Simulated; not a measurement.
# SrCo2Si2: a trial structure relaxed, part 2 of 3

Where does SrCo2Si2 go from the start given, structure listed in a database for this formula (I4/mmm, No. 139)?

DFT PBEsol, scalar-relativistic, plane waves, PAW. Earlier steps stand in the parts before.

## 3. Relaxing cell and atoms

input.yaml reads:

```yaml
crystal:
  lattice:
    - [-1.95285765, 1.95285765, 5.43441636]
    - [1.95285765, -1.95285765, 5.43441636]
    - [1.95285765, 1.95285765, -5.43441636]
  atoms:
    - { symbol: Sr, position: [0.0, 0.0, 0.0] }
    - { symbol: Co, position: [0.75, 0.25, 0.5] }
    - { symbol: Co, position: [0.25, 0.75, 0.5] }
    - { symbol: Si, position: [0.64891887, 0.64891887, 0.0] }
    - { symbol: Si, position: [0.35108113, 0.35108113, 0.0] }
basis:
  ecutwfc: 420
kpoints:
  mp_grid: { grid: [14, 14, 14] }
hamiltonian:
  xc: pbesol
scf:
  occupations: { method: gaussian, width: 0.1 }
output:
  forces: true
  stress: true
  eigenvalues: true
relax:
  adjacent_minimum: "off"
  f_tol: 0.01
  max_steps: 80
  cell: { stress_tol: 0.05 }
```

Started as:

```console
$ dft run input.yaml --threads 1 --pin off --max-ram 2560MiB --backend cpu --events-out ev --progress --plain --runs-dir out
```

The program printed:

```text
Warning: RAYON_NUM_THREADS=1 ignored (pool sized by the plan → 1); use --threads N
basis.fft_grid_basis auto: the FFT boxes are laid along the combinations [[1, 0, 1], [0, 1, 1], [0, 0, 1]] of the cell's own vectors, 3.906, 3.906 and 6.096 Å long. The dense box has 27×27×45 points. Along the cell's own vectors, as sized, it would have 45×45×45, 2.78 times as many. Of the 16 symmetry operations that the crystal satisfies within crystal.symmetry.tolerance (time reversal apart; of a slab, those that keep its plane) the dense box along the cell's own vectors carries 16, and the one as laid loses 12 of those. basis.fft_grid_basis: typed keeps the cell's own vectors: state it where this run's energies or levels are differenced outside the engine with another run's, or held beside a run that keeps those vectors.
Engine: dft, x86_64-unknown-linux-gnu
Pseudopotentials: kind: paw
Pseudopotential: Sr, paw, valence charge 10, recommended cutoff 420 eV (normal), Sr.paw
Pseudopotential: Co, paw, valence charge 17, recommended cutoff 420 eV (normal), Co.paw
Pseudopotential: Si, paw, valence charge 4, recommended cutoff 420 eV (normal), Si.paw
Functional definition: PBEsol
  exchange = pbesol_x
  correlation = pbesol_c
Crystal: 5 atoms, lattice volume = 82.900 Å³
Basis set: ecut = 420 eV, 1647 PW (Γ), FFT grids on a1+a3, a2+a3, a3, exchange–correlation on 54×54×90 points (8 copies of the dense FFT grid, shifted against one another)
Bands: 32, of which v1, the nominal top of the filled ones, is band 26 counted from 1 (25 counted from 0)
Symmetry: 16 space group operations
Space group: I4/mmm (ITA 139), of the structure as read, at distance tolerance 4.4e-5 Å
k-points: 244 of 2744
Non-local potential: Sr, projectors of the file, l = 0: 3, l = 1: 2, l = 2: 2
Non-local potential: Co, projectors of the file, l = 0: 3, l = 1: 2, l = 2: 3, l = 3: 1
Non-local potential: Si, projectors of the file, l = 0: 2, l = 1: 2, l = 2: 2
PAW form: soft (Blöchl's): semilocal exchange-correlation on the pseudo side does not see the compensation charge
PAW frozen core: Sr, regenerated for the run's functional, and the local potential with it (the file was generated under x = pbe(κ = 0.804, μ = 0.2195149727645171), c = pbe(β = 0.06672455060314922))
PAW frozen core: Co, regenerated for the run's functional, and the local potential with it (the file was generated under x = pbe(κ = 0.804, μ = 0.2195149727645171), c = pbe(β = 0.06672455060314922))
PAW frozen core: Si, regenerated for the run's functional, and the local potential with it (the file was generated under x = pbe(κ = 0.804, μ = 0.2195149727645171), c = pbe(β = 0.06672455060314922))
PAW one-centre angular grid: Sr, 110 points (default); XC on 64 Gauss nodes
PAW one-centre angular grid: Co, 590 points (default); XC on 64 Gauss nodes
PAW one-centre angular grid: Si, 110 points (default); XC on 64 Gauss nodes
Initial density: superposition of atomic densities (neutral atoms: chi_scale 0, normalization atom), corrected by the library's trained network
Initial wavefunctions: pseudopotential atomic-orbital guess
Functional: x = pbesol(κ = 0.804, μ = 0.12345679012345678), c = pbesol(β = 0.046)
SCF iter   1: F=—  HF=-14924.086981 eV  |F-HF|=—  |Δ(HF+E_count)|=         —  Δρ=1.67e-2  dr2=1.61e-1  ethr=1.77e-3  ⟨swp⟩=7.3  Hψ=37419  notcnv=0
preconditioner: auto → Kerker (q_TF=auto, 2.524 Å⁻¹)  [metal: Δε(μ)=0.001 eV  Ē_g=7.976 eV  σ=0.100 eV  W_gap=0.01  n_scr=24 (ndim 8)  ℏωp=23.8 eV  f_vac=0.000  D(μ)=1.93/eV (n_scr^D=10)]
SCF iter   2: F=—  HF=-14924.073150 eV  |F-HF|=—  |Δ(HF+E_count)|=   1.38e-2  Δρ=6.85e-3  dr2=4.14e-2  ethr=3.09e-4  ⟨swp⟩=2.0  Hψ=10831  notcnv=0  defer=160
SCF iter   3: F=—  HF=-14924.069506 eV  |F-HF|=—  |Δ(HF+E_count)|=   3.64e-3  Δρ=1.18e-3  dr2=1.62e-3  ethr=7.97e-5  ⟨swp⟩=1.6  Hψ=7907  notcnv=0  defer=161
SCF iter   4: F=—  HF=-14924.069258 eV  |F-HF|=—  |Δ(HF+E_count)|=   2.48e-4  Δρ=4.70e-4  dr2=7.39e-4  ethr=3.12e-6  ⟨swp⟩=2.0  Hψ=10388  notcnv=0  defer=161
SCF iter   5: F=—  HF=-14924.069117 eV  |F-HF|=—  |Δ(HF+E_count)|=   1.41e-4  Δρ=3.57e-4  dr2=7.92e-5  ethr=1.42e-6  ⟨swp⟩=2.0  Hψ=10344  notcnv=0  defer=161
SCF iter   6: F=—  HF=-14924.069149 eV  |F-HF|=—  |Δ(HF+E_count)|=   3.15e-5  Δρ=5.60e-5  dr2=3.32e-6  ethr=1.52e-7  ⟨swp⟩=2.0  Hψ=10282  notcnv=0  defer=163
SCF iter   7: F=—  HF=-14924.069149 eV  |F-HF|=—  |Δ(HF+E_count)|=   2.22e-7  Δρ=5.14e-5  dr2=2.70e-6  ethr=6.39e-9  ⟨swp⟩=2.2  Hψ=11764  notcnv=0  defer=163
SCF iter   8: F=-14924.069149 eV  HF=-14924.069149 eV  |F-HF|=1.66e-8  |Δ(HF+E_count)|=   3.16e-7  Δρ=8.84e-6  dr2=5.08e-8  ethr=1.92e-10  ⟨swp⟩=8.4  Hψ=39388  notcnv=0
SCF 1 converged in 8 iterations: F = -14924.069149 eV  dr2 = 5.08e-8
relax step   1: F+E_penalty+E_count = -14924.06914857 eV  Δ(F+E_penalty+E_count) = +0.000e0 eV  max|allowed force component| = 1.840e-1 eV/Å  Δτ_max = 0.0000 Å  P = -2.100 GPa  Ω = 82.900 Å³  (8 SCF iters, dr2 threshold 1.00e-7 eV, accepted)
Crystal: 5 atoms, lattice volume = 79.387 Å³
Basis set: ecut = 420 eV, 1549 PW (Γ), FFT grids on a1+a3, a2+a3, a3, exchange–correlation on 54×54×90 points (8 copies of the dense FFT grid, shifted against one another)
Initial density: handed on by an earlier stage of this run
Initial wavefunctions: those handed on with the density
iter 1 solved again at ethr=2.49e-4 eV; its pass at ethr=3.10e-3 eV (dr2=1.30e-1 eV) is discarded
SCF iter   1: F=—  HF=-14924.115320 eV  |F-HF|=—  |Δ(HF+E_count)|=         —  Δρ=1.44e-2  dr2=1.34e-1  ethr=2.49e-4  ⟨swp⟩=1.0  Hψ=40687  notcnv=0
preconditioner: auto → Kerker (q_TF=auto, 2.543 Å⁻¹)  [metal: Δε(μ)=0.013 eV  Ē_g=8.067 eV  σ=0.100 eV  W_gap=0.07  n_scr=24 (ndim 8)  ℏωp=24.3 eV  f_vac=0.000  D(μ)=1.89/eV (n_scr^D=10)]
SCF iter   2: F=—  HF=-14924.105226 eV  |F-HF|=—  |Δ(HF+E_count)|=   1.01e-2  Δρ=4.30e-3  dr2=1.60e-2  ethr=2.49e-4  ⟨swp⟩=2.0  Hψ=8321  notcnv=0
SCF iter   3: F=—  HF=-14924.103554 eV  |F-HF|=—  |Δ(HF+E_count)|=   1.67e-3  Δρ=8.62e-4  dr2=8.92e-4  ethr=3.08e-5  ⟨swp⟩=1.0  Hψ=7812  notcnv=0
SCF iter   4: F=—  HF=-14924.103550 eV  |F-HF|=—  |Δ(HF+E_count)|=   4.00e-6  Δρ=4.80e-4  dr2=1.14e-4  ethr=1.71e-6  ⟨swp⟩=2.0  Hψ=10202  notcnv=0
SCF iter   5: F=—  HF=-14924.103574 eV  |F-HF|=—  |Δ(HF+E_count)|=   2.43e-5  Δρ=1.11e-4  dr2=1.26e-5  ethr=2.20e-7  ⟨swp⟩=2.5  Hψ=13443  notcnv=0
SCF iter   6: F=—  HF=-14924.103572 eV  |F-HF|=—  |Δ(HF+E_count)|=   2.30e-6  Δρ=4.54e-5  dr2=1.13e-6  ethr=2.43e-8  ⟨swp⟩=2.3  Hψ=10640  notcnv=0
SCF iter   7: F=-14924.103571 eV  HF=-14924.103571 eV  |F-HF|=1.18e-7  |Δ(HF+E_count)|=   4.18e-7  Δρ=1.77e-5  dr2=1.79e-7  ethr=9.62e-10  ⟨swp⟩=7.0  Hψ=36964  notcnv=0
SCF 2 converged in 7 iterations: F = -14924.103571 eV  dr2 = 1.79e-7
relax step   2: F+E_penalty+E_count = -14924.10357121 eV  Δ(F+E_penalty+E_count) = -3.442e-2 eV  max|allowed force component| = 7.806e-2 eV/Å  Δτ_max = 0.0538 Å  P = +0.828 GPa  Ω = 79.387 Å³  energy of the carried Pulay correction = +1.387e-3 eV  (7 SCF iters, dr2 threshold 5.00e-7 eV, accepted)
Crystal: 5 atoms, lattice volume = 79.475 Å³
iter 1 solved again at ethr=5.73e-7 eV; its pass at ethr=3.10e-3 eV (dr2=2.98e-4 eV) is discarded
SCF iter   1: F=—  HF=-14924.105656 eV  |F-HF|=—  |Δ(HF+E_count)|=         —  Δρ=7.35e-4  dr2=3.55e-4  ethr=5.73e-7  ⟨swp⟩=3.0  Hψ=43924  notcnv=0
preconditioner: auto → Kerker (q_TF=auto, 2.542 Å⁻¹)  [metal: Δε(μ)=0.003 eV  Ē_g=8.067 eV  σ=0.100 eV  W_gap=0.02  n_scr=24 (ndim 8)  ℏωp=24.3 eV  f_vac=0.000  D(μ)=2.01/eV (n_scr^D=10)]
SCF iter   2: F=—  HF=-14924.105648 eV  |F-HF|=—  |Δ(HF+E_count)|=   8.06e-6  Δρ=2.73e-4  dr2=6.71e-5  ethr=5.73e-7  ⟨swp⟩=1.0  Hψ=7808  notcnv=0
SCF iter   3: F=—  HF=-14924.105635 eV  |F-HF|=—  |Δ(HF+E_count)|=   1.31e-5  Δρ=8.71e-5  dr2=8.07e-6  ethr=1.29e-7  ⟨swp⟩=1.2  Hψ=8432  notcnv=0
SCF iter   4: F=—  HF=-14924.105633 eV  |F-HF|=—  |Δ(HF+E_count)|=   1.64e-6  Δρ=4.55e-5  dr2=1.36e-6  ethr=1.55e-8  ⟨swp⟩=2.1  Hψ=10648  notcnv=0
iter 5 did not close the SCF: its close was put off for the readings that it lacked (scf_convergence_deferred on its scf_iter line)
SCF iter   5: F=-14924.105633 eV  HF=-14924.105633 eV  |F-HF|=3.70e-8  |Δ(HF+E_count)|=   1.63e-7  Δρ=1.27e-5  dr2=6.29e-8  ethr=2.62e-9  ⟨swp⟩=2.3  Hψ=10982  notcnv=0
SCF iter   6: F=-14924.105633 eV  HF=-14924.105633 eV  |F-HF|=5.76e-9  |Δ(HF+E_count)|=   1.41e-8  Δρ=3.61e-6  dr2=1.30e-8  ethr=1.21e-10  ⟨swp⟩=2.5  Hψ=27024  notcnv=0
SCF 3 converged in 6 iterations: F = -14924.105633 eV  dr2 = 1.30e-8
relax step   3: F+E_penalty+E_count = -14924.10563321 eV  Δ(F+E_penalty+E_count) = -2.062e-3 eV  max|allowed force component| = 7.741e-2 eV/Å  Δτ_max = 0.0016 Å  P = +0.520 GPa  Ω = 79.475 Å³  energy of the carried Pulay correction = +1.352e-3 eV  (6 SCF iters, dr2 threshold 5.00e-7 eV, accepted)
Crystal: 5 atoms, lattice volume = 79.467 Å³
Basis set: ecut = 420 eV, 1581 PW (Γ), FFT grids on a1+a3, a2+a3, a3, exchange–correlation on 54×54×90 points (8 copies of the dense FFT grid, shifted against one another)
iter 1 solved again at ethr=7.14e-7 eV; its pass at ethr=3.10e-3 eV (dr2=3.71e-4 eV) is discarded
SCF iter   1: F=—  HF=-14924.107192 eV  |F-HF|=—  |Δ(HF+E_count)|=         —  Δρ=6.74e-4  dr2=3.83e-4  ethr=7.14e-7  ⟨swp⟩=2.1  Hψ=46354  notcnv=0
preconditioner: auto → Kerker (q_TF=auto, 2.542 Å⁻¹)  [metal: Δε(μ)=0.002 eV  Ē_g=8.053 eV  σ=0.100 eV  W_gap=0.01  n_scr=24 (ndim 8)  ℏωp=24.3 eV  f_vac=0.000  D(μ)=2.04/eV (n_scr^D=10)]
SCF iter   2: F=—  HF=-14924.107176 eV  |F-HF|=—  |Δ(HF+E_count)|=   1.55e-5  Δρ=3.85e-4  dr2=1.47e-4  ethr=7.14e-7  ⟨swp⟩=1.0  Hψ=7808  notcnv=0
SCF iter   3: F=—  HF=-14924.107141 eV  |F-HF|=—  |Δ(HF+E_count)|=   3.49e-5  Δρ=1.16e-4  dr2=1.46e-5  ethr=2.83e-7  ⟨swp⟩=2.5  Hψ=10967  notcnv=0
SCF iter   4: F=—  HF=-14924.107139 eV  |F-HF|=—  |Δ(HF+E_count)|=   1.76e-6  Δρ=3.82e-5  dr2=1.28e-6  ethr=2.81e-8  ⟨swp⟩=2.4  Hψ=11143  notcnv=0
iter 5 did not close the SCF: its close was put off for the readings that it lacked (scf_convergence_deferred on its scf_iter line)
SCF iter   5: F=-14924.107139 eV  HF=-14924.107140 eV  |F-HF|=2.24e-7  |Δ(HF+E_count)|=   2.67e-8  Δρ=1.93e-5  dr2=2.78e-7  ethr=2.46e-9  ⟨swp⟩=2.1  Hψ=11243  notcnv=0
SCF iter   6: F=-14924.107139 eV  HF=-14924.107139 eV  |F-HF|=1.80e-8  |Δ(HF+E_count)|=   3.23e-8  Δρ=4.21e-6  dr2=1.69e-8  ethr=5.34e-10  ⟨swp⟩=3.4  Hψ=31968  notcnv=0
SCF 4 converged in 6 iterations: F = -14924.107139 eV  dr2 = 1.69e-8
relax step   4: F+E_penalty+E_count = -14924.10713945 eV  Δ(F+E_penalty+E_count) = -1.506e-3 eV  max|allowed force component| = 1.958e-3 eV/Å  Δτ_max = 0.0107 Å  P = +0.016 GPa  Ω = 79.467 Å³  energy of the carried Pulay correction = +1.355e-3 eV  (6 SCF iters, dr2 threshold 5.00e-7 eV, accepted)
Basis set: ecut = 420 eV, 1581 PW (Γ), FFT grids on a1+a3, a2+a3, a3, exchange–correlation on 54×54×80 points (8 copies of the dense FFT grid, shifted against one another)
Initial wavefunctions: pseudopotential atomic-orbital guess (no wavefunctions were taken with the density)
iter 1 solved again at ethr=1.45e-5 eV; its pass at ethr=3.10e-3 eV (dr2=7.52e-3 eV) is discarded
SCF iter   1: F=—  HF=-14924.106147 eV  |F-HF|=—  |Δ(HF+E_count)|=         —  Δρ=1.44e-4  dr2=2.66e-6  ethr=1.45e-5  ⟨swp⟩=2.4  Hψ=50525  notcnv=0
eigensolver tolerance schedule: the retry pair's looser diagonalisation over-reported the residual by 2828.73 of it (diagonalisation noise at an unbounded share of the residual, at the tolerance the schedule requests for it); recorded, not acted on — ethr = c·dr2/N_el stays at c = 1.0e-1
preconditioner: auto → Kerker (q_TF=auto, 2.542 Å⁻¹)  [metal: Δε(μ)=0.005 eV  Ē_g=8.053 eV  σ=0.100 eV  W_gap=0.03  n_scr=24 (ndim 8)  ℏωp=24.3 eV  f_vac=0.000  D(μ)=2.04/eV (n_scr^D=10)]
SCF iter   2: F=—  HF=-14924.106188 eV  |F-HF|=—  |Δ(HF+E_count)|=   4.08e-5  Δρ=8.56e-5  dr2=1.49e-6  ethr=5.11e-9  ⟨swp⟩=3.3  Hψ=19827  notcnv=0
SCF iter   3: F=—  HF=-14924.106188 eV  |F-HF|=—  |Δ(HF+E_count)|=   3.98e-7  Δρ=1.12e-5  dr2=3.67e-8  ethr=2.86e-9  ⟨swp⟩=2.4  Hψ=10225  notcnv=0
SCF iter   4: F=—  HF=-14924.106188 eV  |F-HF|=—  |Δ(HF+E_count)|=   1.16e-9  Δρ=3.73e-6  dr2=5.56e-9  ethr=7.06e-11  ⟨swp⟩=2.0  Hψ=12128  notcnv=0
SCF iter   5: F=—  HF=-14924.106188 eV  |F-HF|=—  |Δ(HF+E_count)|=   2.33e-9  Δρ=2.07e-6  dr2=3.42e-9  ethr=1.07e-11  ⟨swp⟩=2.0  Hψ=14164  notcnv=0
SCF iter   6: F=—  HF=-14924.106188 eV  |F-HF|=—  |Δ(HF+E_count)|=  2.47e-10  Δρ=4.87e-7  dr2=3.12e-10  ethr=6.57e-12  ⟨swp⟩=1.0  Hψ=7808  notcnv=0
SCF iter   7: F=-14924.106188 eV  HF=-14924.106188 eV  |F-HF|=1.09e-11  |Δ(HF+E_count)|=  2.91e-11  Δρ=8.58e-8  dr2=7.77e-12  ethr=1.00e-12  ⟨swp⟩=4.0  Hψ=30755  notcnv=0
SCF 5 converged in 7 iterations: F = -14924.106188 eV  dr2 = 7.77e-12
relax step   5: F+E_penalty+E_count = -14924.10618757 eV  Δ(F+E_penalty+E_count) = +9.519e-4 eV  max|allowed force component| = 2.170e-3 eV/Å  Δτ_max = 0.0000 Å  P = -0.006 GPa  Ω = 79.467 Å³  stress off target by 1.44e-2 GPa  SCF on the basis re-selected at this cell (its energy is not comparable with the rows above)  (7 SCF iters)
basis re-selected at this cell: Δ(F+E_penalty+E_count) = +9.519e-4 eV, ΔP = -0.021 GPa vs the last step (what re-selecting the basis moved, of the pressure what is left beyond the Pulay correction that the steps carried, after the strain that the cell walked since its last selection, with what the two solves' SCF thresholds leave and, on support functions, any second-order correction that the steps lacked; it is no measure of the basis error at this ecutwfc). The dense FFT grid was sized anew with the basis: this SCF ran on 27×27×40 points, the steps before it on 27×27×45, so part of this shift can come from that change (see relax.cell in the input reference). This SCF's stress stands 1.44e-2 GPa from its target on what of the cell is left free (relax.cell.stress_tol is 5.00e-2 GPa) and its largest allowed force component is 2.17e-3 eV/Å (relax.f_tol is 1.00e-2 eV/Å): within both
SCF converged after 7 iterations
Free energy (F): -14924.106188 eV
Harris-Foulkes:  -14924.106188 eV  (|F-HF|=1.09e-11)
Internal energy: -14924.095990 eV  (E = F + TS)
E sigma→0 (E₀):  -14924.101089 eV
Entropy (-TS):   -0.010198 eV (-2.040 meV/atom)
Fermi energy:    12.120228 eV
--- Per-component energies (eV) ---
  E_band       = -698.982812
  E_kinetic    = 1247.719081
  E_local      = -9267.511087  (includes V_loc(G=0)·N_el)
  E_nonlocal   = 1168.268834
  E_hartree    = 3924.852951
  E_xc         = -601.664286
  E_vxc        = -670.951869  (∫ρ·V_xc dr)
  E_paw        = -6610.026205  (= ΣΔE_a)
  E_vpaw       = -1026.213747  (= ΣTr[D̂ρ^β])
  E_aug_tail   = 0.000117  (compensation charges beyond the density's cutoff)
  E_ewald      = -4786.309702
  E_core_change = 0.574307  (= ΣΔE_core)
  E_smearing   = -0.010198  (= −TS)
  E_closure    = 0.000000  (closes the sum)
  Σ components = -14924.106188   (vs F -14924.106188, Δ=0.00e0)
--- Forces (eV/Å), atoms counted from 1 ---
  atom   1  Sr     0.00000000     0.00000000     0.00000000
  atom   2  Co     0.00000000    -0.00000000     0.00000000
  atom   3  Co     0.00000000     0.00000000     0.00000000
  atom   4  Si     0.00000000     0.00000000    -0.00217014
  atom   5  Si     0.00000000    -0.00000000     0.00217014
  max |Σ_I F_I| component: 2.08e-17 eV/Å
--- Stress (GPa, compression-positive) ---
       -0.001067       0.000000      -0.000000
        0.000000      -0.001067      -0.000000
        0.000000       0.000000      -0.014400
  P = ⅓ Tr σ = -0.0055 GPa (-0.055 kbar)
--- Band table (eV; the first three rows and the last of 244) ---
  k-point 0: bands = ["-82.4179", "-82.4081", "-45.9657", "-45.9657", "-45.9093", "-45.9093", "-45.7000", "-45.6883", "-22.1583", "-4.3408", "-4.2597", "-4.2597", "1.6500", "5.2246", "7.1297", "9.1152", "9.1152", "9.1620", "9.3018", "10.1014", "10.1014", "10.8662", "11.2184", "11.2256", "11.6634", "11.6634", "11.8906", "12.9213", "15.3516", "15.3516", "16.3444", "17.5630"]
  k-point 1: bands = ["-82.4176", "-82.4083", "-45.9660", "-45.9627", "-45.9124", "-45.9090", "-45.6997", "-45.6886", "-22.1562", "-4.3347", "-4.2845", "-4.2750", "1.7614", "5.2032", "7.2307", "8.9497", "9.1457", "9.2664", "9.3043", "9.8633", "10.1697", "10.8447", "11.1756", "11.2256", "11.3929", "11.6060", "12.1265", "12.8441", "14.7584", "15.6013", "16.7511", "17.3689"]
  k-point 2: bands = ["-82.4170", "-82.4090", "-45.9670", "-45.9541", "-45.9212", "-45.9083", "-45.6989", "-45.6894", "-22.1505", "-4.3478", "-4.3180", "-4.3176", "2.0775", "5.1538", "7.4862", "8.6851", "9.2348", "9.2533", "9.3420", "9.3828", "10.3035", "10.7938", "11.0468", "11.1582", "11.2132", "11.4491", "12.2985", "12.6752", "13.8851", "16.2492", "17.1062", "17.8119"]
  k-point 243: bands = ["-82.4179", "-82.4081", "-45.9657", "-45.9657", "-45.9093", "-45.9093", "-45.7001", "-45.6883", "-22.1576", "-4.4111", "-4.2593", "-4.2593", "2.5814", "3.6407", "7.6857", "9.0064", "9.0064", "9.1756", "9.4457", "10.0728", "10.0728", "10.3796", "11.2393", "11.8906", "11.9774", "11.9774", "12.7894", "13.7064", "14.7210", "15.9040", "15.9040", "16.6659"]
--- Relaxed structure (4 steps of the walk, 4 accepted, 1 SCFs on fresh bases) ---
  F+E_penalty+E_count = -14924.10618757 eV   max|allowed force component| = 2.170e-3 eV/Å   (the final SCF, on the basis selected at the relaxed cell)
  cell:  # Å, volume = 79.4670 Å³
    - [-1.9481923585068988, 1.9481923585068988, 5.234354129766424]
    - [1.9481923585068988, -1.9481923585068988, 5.234354129766424]
    - [1.9481923585068988, 1.9481923585068988, -5.234354129766424]
  atoms:
    - { symbol: Sr, position: [1.3566451822070973e-19, 1.356645182207095e-19, -2.167738286366796e-34] }
    - { symbol: Co, position: [0.75, 0.25000000000000006, 0.5] }
    - { symbol: Co, position: [0.25000000000000006, 0.75, 0.5] }
    - { symbol: Si, position: [0.6428410175814898, 0.6428410175814898, 5.515604707301735e-35] }
    - { symbol: Si, position: [0.35715898241851013, 0.35715898241851013, 5.040644348804075e-35] }
```

Run time: 66 s. Hardware: 1 thread of AMD EPYC 9R45 (Zen 5), shared host; peak memory 0.8 GiB.

Step by step:

```csv
step,E - E(step 1) (eV/cell),largest force component (eV/Å),pressure (GPa),volume (Å³)
1,0.0000,0.1840,-2.10,82.90
2,-0.0344,0.0781,0.83,79.39
3,-0.0365,0.0774,0.52,79.48
4,-0.0380,0.0020,0.02,79.47
5,-0.0370,0.0022,-0.01,79.47
```

Step 1 is the start. Step 5 repeats the geometry before it on a plane-wave basis chosen anew for that cell, so its energy need not be comparable with the rows above.

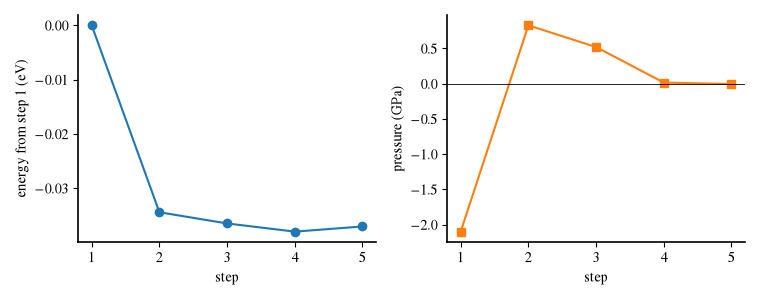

Energy and pressure along the relaxation.

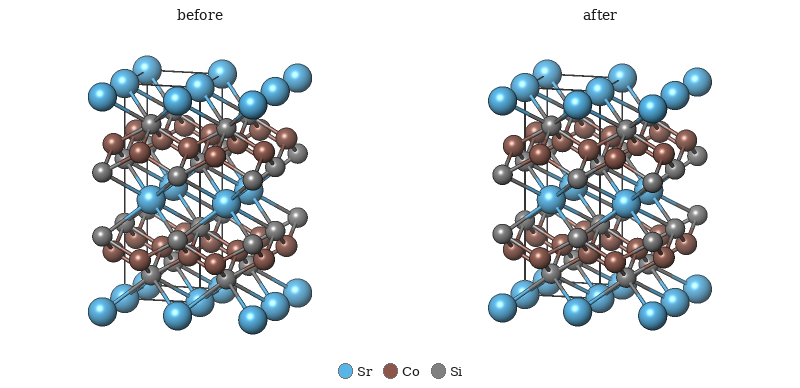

Before and after, at one scale.

Lengths and angles in the start's conventional setting:

|  | before | after | change |
| --- | --- | --- | --- |
| a (Å) | 3.906 | 3.896 | -0.2 % |
| b (Å) | 3.906 | 3.896 | -0.2 % |
| c (Å) | 10.869 | 10.469 | -3.7 % |
| volume (Å³/atom) | 16.58 | 15.89 | -4.1 % |
| shortest distance (Å) | 2.241 | 2.248 | +0.3 % |
| space group (0.01 Å) | I4/mmm | I4/mmm | same |

The run keeps the 16 symmetry operations of the start, so it could not have lowered the symmetry.

(Continued in part 3 of 3.)
